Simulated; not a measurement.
# Atomic motion in the optical modes of Te

Tellurium (Te), trigonal, space group P3₁21 (No. 152); a = 4.311 Å and c = 5.958 Å. Drawn is one of the zone-centre modes. The arrows give direction and relative size of each atom's displacement. Modes computed with PBEsol by linear response (a plane-wave cutoff of 1120 eV and 15 × 15 × 8 k-points), at the computed lattice constants.

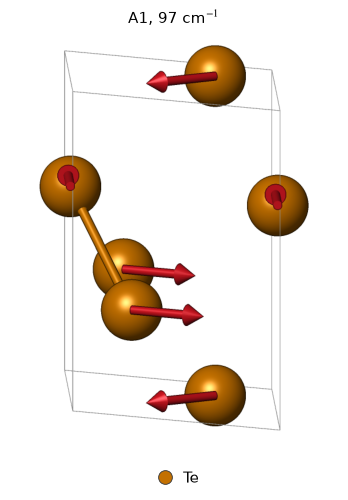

The A1 mode at 97 cm⁻¹.

Its chains are held together partly by dispersion forces, which PBEsol leaves out, so the cell and its soft modes are uncertain.

The run (DFPT phonons, PBEsol, Te, 3 atoms, k-mesh 15×15×8, cutoff 1120 eV) took 4.8 min on 8 threads of AMD EPYC 9R14 (Zen 4), shared host.
